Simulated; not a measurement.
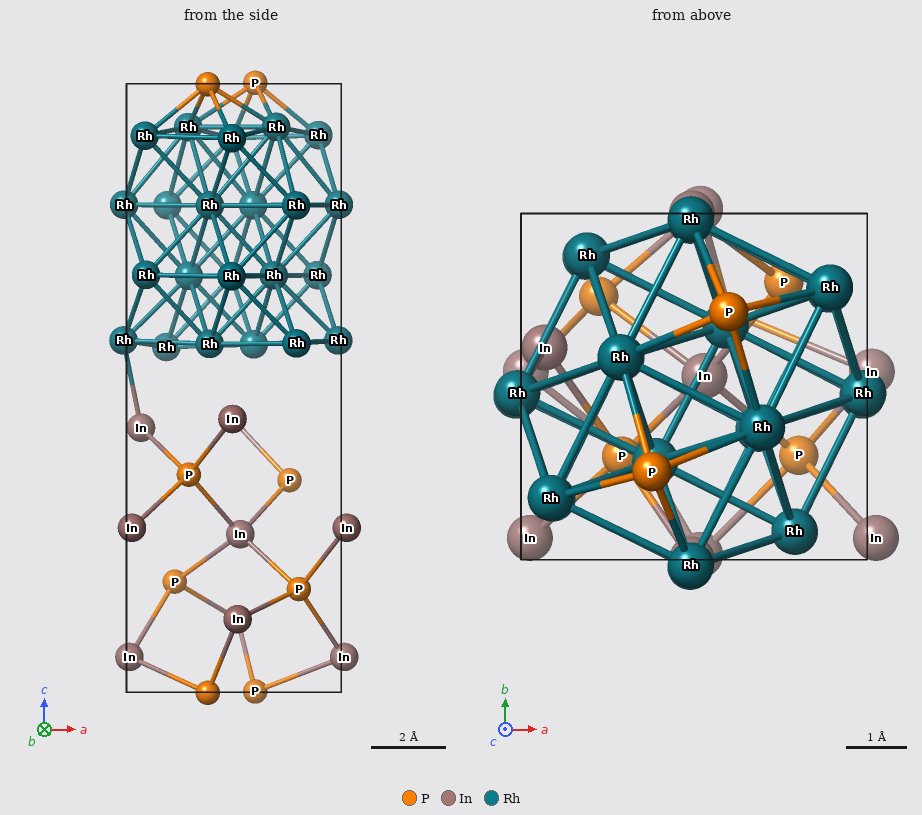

A ball-and-stick picture of a periodic stack of two materials, seen from the side and from above; the box is the simulation cell in a reduced setting, and 1×1 cells are drawn in the plane (a layer on the cell's face shows at both ends).

What are the two materials, and along which planes are they stacked?

Answer. InP (1 0 0) (F-43m, 12 atoms) and Rh (1 0 0) (Fm-3m, 20 atoms).

Give the in-plane cell and the period of the stack.

Answer. The in-plane vectors are 5.83 and 5.83 Å long, those of InP, to which Rh is strained; the stack repeats after 16.5 Å.

The atoms and the stacking vector were relaxed with the program, DFT LDA, scalar-relativistic, plane waves, PAW, the in-plane cell held. The two parents, named as they started, are listed structures, not always the stable forms, and thin layers can change their stacking on relaxation.

Run time: the LDA cell relaxation behind this (32 atoms in its input) took 48 min of wall time on 8 threads of Intel Xeon at 2.7 GHz, with a peak memory of 8.7 GiB. The host was shared with other jobs. The program was a development build.
